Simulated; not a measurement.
# HfCl (model structure): convergence and level of theory in optics, part 2 of 2

Aim: to see which settings the spectrum of HfCl (model structure) depends on, and what each costs. The cell was made here by substitution or stacking, whether or not such a phase is known.

DFT, PBE, plane-wave PAW, default files, scalar-relativistic, independent-particle optical response without local fields.

So far. Step 4 (Spin-orbit coupling): The strongest peak goes from 6.74 to 7.29 eV, at 13 times the base run's time. Step 6 (Uniaxial strain, x -4.0 %): The strongest peak, at 6.74 eV before, now lies at 3.53 eV, at 1.8 times the base run's time.

### Step 7. Functional LDA

Another local or semilocal functional on the same cell shows how much of the result is the choice of functional.

This step: DFT, LDA, plane-wave PAW, default files, scalar-relativistic, independent-particle optical response without local fields.

input.yaml

```yaml
crystal:
  lattice:
    - [3.3970085446, 0.0, 0.0]
    - [1.6985042723, 2.9418956965, 0.0]
    - [0.0, 0.0, 20.8]
  atoms:
    - { symbol: Hf, position: [0.3333333333, 0.3333333333, 0.5551083204] }
    - { symbol: Hf, position: [0.6666666667, 0.6666666667, 0.4448916796] }
    - { symbol: Cl, position: [0.0, 0.0, 0.3605679194] }
    - { symbol: Cl, position: [0.0, 0.0, 0.6394320806] }
kpoints:
  mp_grid: { grid: [12, 12, 1] }
scf:
  occupations: { method: fermi_dirac, width: 0.05 }
hamiltonian:
  xc: lda
  pseudopotentials: { kind: paw }
output:
  optics:
    e_range: [0, 12]
    de: 0.05
    sigma: 0.05
    drude_damping: 0.03
    nscf_kmesh: { grid: [21, 21, 1] }
    bands: { spectra_wanted_up_to: 12 }
```

The run is started by

```bash
$ dft run input.yaml --threads 4 --pin off --max-ram 8192MiB --backend cpu --events-out ev --progress --plain --runs-dir out
```

Numbers of over 12 decimals in the logs are rounded to 6 here.

Output:

```text
[...]
Crystal: 4 atoms, lattice volume = 207.868 Å³
Basis set: ecut = 420 eV, 4089 PW (Γ)
Bands: 40, of which v1, the nominal top of the filled ones, is band 33 counted from 1 (32 counted from 0)
[...]
k-points: 19 of 144
[...]
SCF 1 converged in 11 iterations: F = -33046.898741 eV  dr2 = 6.96e-13
[...]
SCF converged after 11 iterations
Free energy (F): -33046.898741 eV
[...]
Fermi energy:    3.523033 eV
[...]
(head of the table of spectra)
# intraband_term = drude
# n_periodic_directions = 2
[...]
# eps1_interband_at_0_completed(xx yy zz) = 13.322564 13.322564 5.091146
# k_sum = mesh_cells
# eps2_relative_error = 0.0014
# drude_weight_relative_error = 0.0113
# eps1_interband_at_0_relative_error = 0.0065
# f_sum_interband_n_eff(xx yy zz) = 32.769777 32.769777 33.234639
# f_sum_interband_n_eff_momentum_only(xx yy zz) = 33.775416 33.775416 34.267636
# fermi_ev = 3.528621
# fermi_mp_grid = 21 21 1
# fermi_mp_shift = 0 0 0
# occupation_method = fermi_dirac
# smearing_width_ev = 5e-2
# drude_damping_ev = 3e-2
[...]
# drude_plasma_energy_ev(xx yy zz) = 0.953632 0.953632 0.000000
# f_sum_intraband_n_eff(xx yy zz) = 0.137099 0.137099 0.000000
# f_sum_n_eff(xx yy zz) = 32.906876 32.906876 33.234639 of n_electrons = 66.000000
```

It took 44 s on 4 threads of Intel Xeon Platinum 8559C (Emerald Rapids), shared host; peak memory 1.6 GiB.

Read-outs, printed or worked out from the files:

```
strongest absorbance peak                           : 6.596 eV
peak absorbance                                     : 24.34 %
bands summed                                        : 80
spectra valid up to                                 : 17.88 eV
program's estimate of the k-sum error in Im epsilon : 0.14 %
electrons in the f-sum                              : 32.91
```

The absorbance of the free sheet has structure finer than the step of the table below, so its rows give means over 0.5 eV, whole bins alone (the curve runs from 0.3 to 12 eV). Peaks (eV: height): base run 3.20: 21.4, 5.70: 17.4, 6.45: 20.2, 6.75: 23.5, 7.25: 23.2, 9.50: 17.3, 11.10: 18.7; functional LDA 3.10: 21.8, 5.50: 18.1, 6.35: 20.8, 6.60: 24.3, 7.10: 23.5, 9.30: 16.1, 10.95: 20.9.

The runs together. Table of absorbance of the free sheet by photon energy; means over each step:

| photon energy (eV) | base run (%) | functional LDA (%) |
| --- | --- | --- |
| 1.0 | 3.48 | 3.51 |
| 1.5 | 3.91 | 4.09 |
| 2.0 | 5.21 | 5.54 |
| 2.5 | 10.9 | 11.5 |
| 3.0 | 14.5 | 15.6 |
| 3.5 | 13.2 | 12.1 |
| 4.0 | 6.01 | 5.34 |
| 4.5 | 4.55 | 4.85 |
| 5.0 | 5.77 | 6.19 |
| 5.5 | 12.1 | 15.3 |
| 6.0 | 14.0 | 14.1 |
| 6.5 | 16.7 | 19.4 |
| 7.0 | 18.8 | 18.6 |
| 7.5 | 12.4 | 9.45 |
| 8.0 | 10.5 | 11.1 |
| 8.5 | 11.4 | 11.5 |
| 9.0 | 10.1 | 11.1 |
| 9.5 | 14.6 | 15.0 |
| 10.0 | 13.2 | 12.2 |
| 10.5 | 13.6 | 13.8 |
| 11.0 | 15.3 | 16.2 |
| 11.5 | 15.4 | 13.7 |

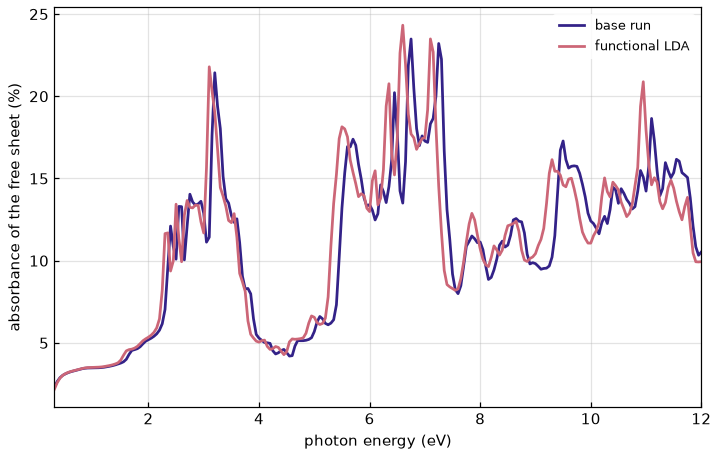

Absorbance of the free sheet, plotted against photon energy.

The strongest peak goes from 6.74 to 6.60 eV, at about the same cost.

### Step 8. Settings drawn wide

A setting or two is moved away from the usual value to see whether the spectrum cares.

This step: DFT, revPBE, plane-wave PAW, default files, scalar-relativistic, independent-particle optical response without local fields.

input.yaml, as its differences from that of step 7:

```diff
@@ -13,5 +13,6 @@
 scf:
-  occupations: { method: fermi_dirac, width: 0.05 }
+  occupations: { method: fermi_dirac, width: 0.01 }
+  eigensolver: { kind: davidson }
 hamiltonian:
-  xc: lda
+  xc: revpbe
   pseudopotentials: { kind: paw }
```

Output:

```text
[...]
Crystal: 4 atoms, lattice volume = 207.868 Å³
Basis set: ecut = 420 eV, 4089 PW (Γ)
Bands: 40, of which v1, the nominal top of the filled ones, is band 33 counted from 1 (32 counted from 0)
[...]
k-points: 19 of 144
[...]
SCF 1 converged in 11 iterations: F = -33629.722426 eV  dr2 = 5.18e-12
[...]
SCF converged after 11 iterations
Free energy (F): -33629.722426 eV
[...]
Fermi energy:    4.014662 eV
[...]
(head of the table of spectra)
# intraband_term = drude
# n_periodic_directions = 2
[...]
# eps1_interband_at_0_completed(xx yy zz) = 13.276659 13.276659 4.941366
# k_sum = mesh_cells
# eps2_relative_error = 0.0007
# drude_weight_relative_error = 0.0060
# eps1_interband_at_0_relative_error = 0.0052
# f_sum_interband_n_eff(xx yy zz) = 32.466393 32.466393 32.935277
# f_sum_interband_n_eff_momentum_only(xx yy zz) = 33.257225 33.257225 33.735087
# fermi_ev = 4.050484
# fermi_mp_grid = 21 21 1
# fermi_mp_shift = 0 0 0
# occupation_method = fermi_dirac
# smearing_width_ev = 1e-2
# drude_damping_ev = 3e-2
[...]
# drude_plasma_energy_ev(xx yy zz) = 0.836179 0.836179 0.000000
# f_sum_intraband_n_eff(xx yy zz) = 0.105407 0.105407 0.000000
# f_sum_n_eff(xx yy zz) = 32.571801 32.571801 32.935277 of n_electrons = 66.000000
```

It took 55 s on 4 threads; peak memory 1.6 GiB; 3.6 min of CPU time.

Numbers from this step:

- strongest absorbance peak: 7.297 eV
- peak absorbance: 23.58 %
- bands summed: 75
- spectra valid up to: 16.12 eV
- program's estimate of the k-sum error in Im epsilon: 0.07 %
- electrons in the f-sum: 32.57

The Fermi-Dirac width of 0.01 eV acts as an electron temperature of 120 K in the carriers' term.

The absorbance of the free sheet has structure finer than the step of the table below, so its rows give means over 0.5 eV, whole bins alone (the curve runs from 0.3 to 12 eV). Peaks (eV: height): base run 3.20: 21.4, 5.70: 17.4, 6.45: 20.2, 6.75: 23.5, 7.25: 23.2, 9.50: 17.3, 11.10: 18.7; settings drawn wide 3.20: 20.9, 5.75: 17.4, 6.50: 19.1, 6.80: 22.4, 7.30: 23.6, 9.60: 17.4, 11.20: 18.4.

The runs together. Table of absorbance of the free sheet by photon energy; means over each step:

| photon energy (eV) | base run (%) | settings drawn wide (%) |
| --- | --- | --- |
| 1.0 | 3.48 | 3.48 |
| 1.5 | 3.91 | 3.87 |
| 2.0 | 5.21 | 5.18 |
| 2.5 | 10.9 | 10.6 |
| 3.0 | 14.5 | 14.2 |
| 3.5 | 13.2 | 13.5 |
| 4.0 | 6.01 | 6.12 |
| 4.5 | 4.55 | 4.47 |
| 5.0 | 5.77 | 5.65 |
| 5.5 | 12.1 | 10.9 |
| 6.0 | 14.0 | 14.1 |
| 6.5 | 16.7 | 15.6 |
| 7.0 | 18.8 | 19.0 |
| 7.5 | 12.4 | 13.6 |
| 8.0 | 10.5 | 9.91 |
| 8.5 | 11.4 | 11.2 |
| 9.0 | 10.1 | 10.0 |
| 9.5 | 14.6 | 13.9 |
| 10.0 | 13.2 | 13.8 |
| 10.5 | 13.6 | 13.4 |
| 11.0 | 15.3 | 14.8 |
| 11.5 | 15.4 | 15.8 |

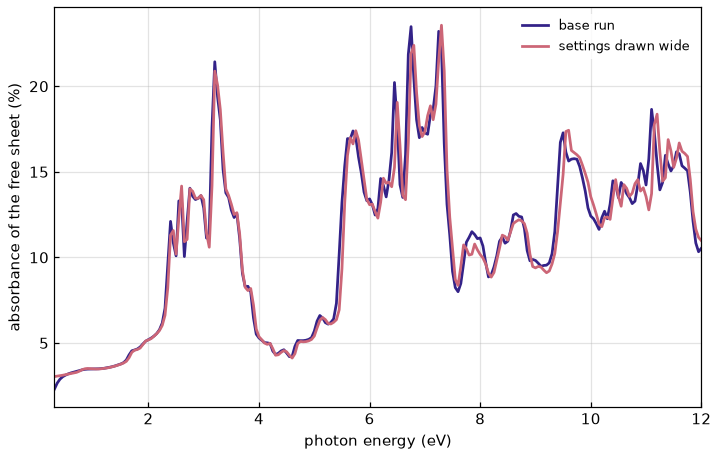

Absorbance of the free sheet against photon energy.

The strongest peak goes from 6.74 to 7.30 eV, at about the same cost.

### Step 9. Cost and result

Missteps, static runs and runs along another axis are left out of this table.

Times are for 4 threads of Intel Xeon Platinum 8559C (Emerald Rapids), shared host. The runs compared:

| no. | run | strongest absorbance peak (eV) | time | memory (GiB) |
| --- | --- | --- | --- | --- |
| 1 | spectrum | 6.743 | 45 s | 1.6 |
| 2 | spin-orbit coupling | 7.287 | 10 min | 4.5 |
| 3 | uniaxial strain, x -4.0 % | 3.529 | 84 s | 2.9 |
| 4 | functional LDA | 6.596 | 44 s | 1.6 |
| 5 | settings drawn wide | 7.297 | 55 s | 1.6 |

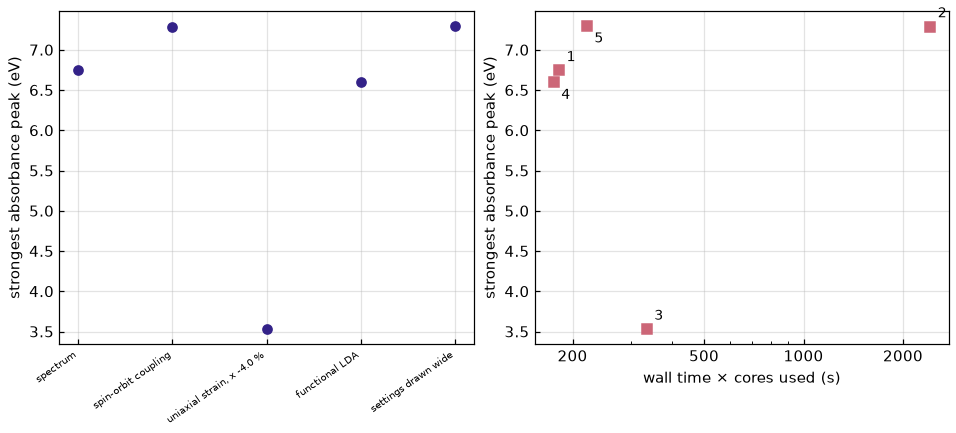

The series as plots; the last panel sets the first result against cost, with the runs numbered as in the table.

### Step 10. What came out

```yaml
strongest_absorbance_peak: 6.74 eV
peak_absorbance: 23.5 %
```

In words: In the base run the highest peak of the absorbance, the carriers’ rise at the lowest energies apart, is 23.5 % of normally incident light, at 6.74 eV (E ∥ x, up to 12 eV). The carriers' damping of 0.03 eV is typed, not computed; it shapes the response at the lowest energies. The run has no spin polarisation; magnetic order or correlation, untested here, could change the spectrum. Spin-orbit coupling is left out of the base run although heavy atoms are present. In the base run the cell is 20.8 Å high, and the in-plane polarisability is (ε − 1) times that height over 4π; a run in another cell uses its own height. Bands touch or overlap by little at this level, so the carriers are few and their weight hangs on smearing, mesh and functional. The Fermi-Dirac width of 0.05 eV acts as an electron temperature of 580 K in the carriers' term.

[Logs are printed without paths, hosts, clocks, repeated set-up lines and the standing remarks that a program may print on its own settings, such as how far it seeks lower states.]

[Hosts, paths, dates, database ids (printed as entryN), source tags and the programs' standing remarks are cut or masked in the printed files.]
